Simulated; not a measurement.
# Relaxation around an O vacancy in Li₂Si₂O₅

An O vacancy in Li₂Si₂O₅, a crystal with space group Ccc2: neutral, in a supercell of 71 atoms. The atoms were relaxed with PBEsol.

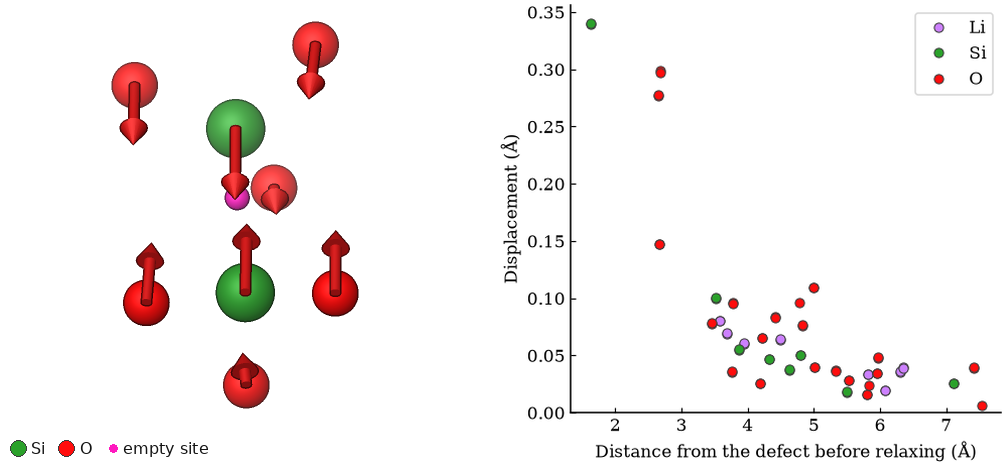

Left: the surroundings of the defect before relaxing, with arrows 4 times as long as the displacements. Right: how far each atom moves.

The nearest neighbours of the empty site are two Si. Their distance from it shrinks from 1.62 to 1.29 Å on average. The largest displacement is 0.34 Å; beyond 3.9 Å, half the shortest distance between a defect and its periodic image, no atom moves by more than 0.11 Å.

The run (relaxation of atoms, PBEsol, Li16Si16O39, 71 atoms, k-mesh 1×1×1, cutoff 420 eV) took 65 s on 4 threads of Arm Neoverse V2, shared host.
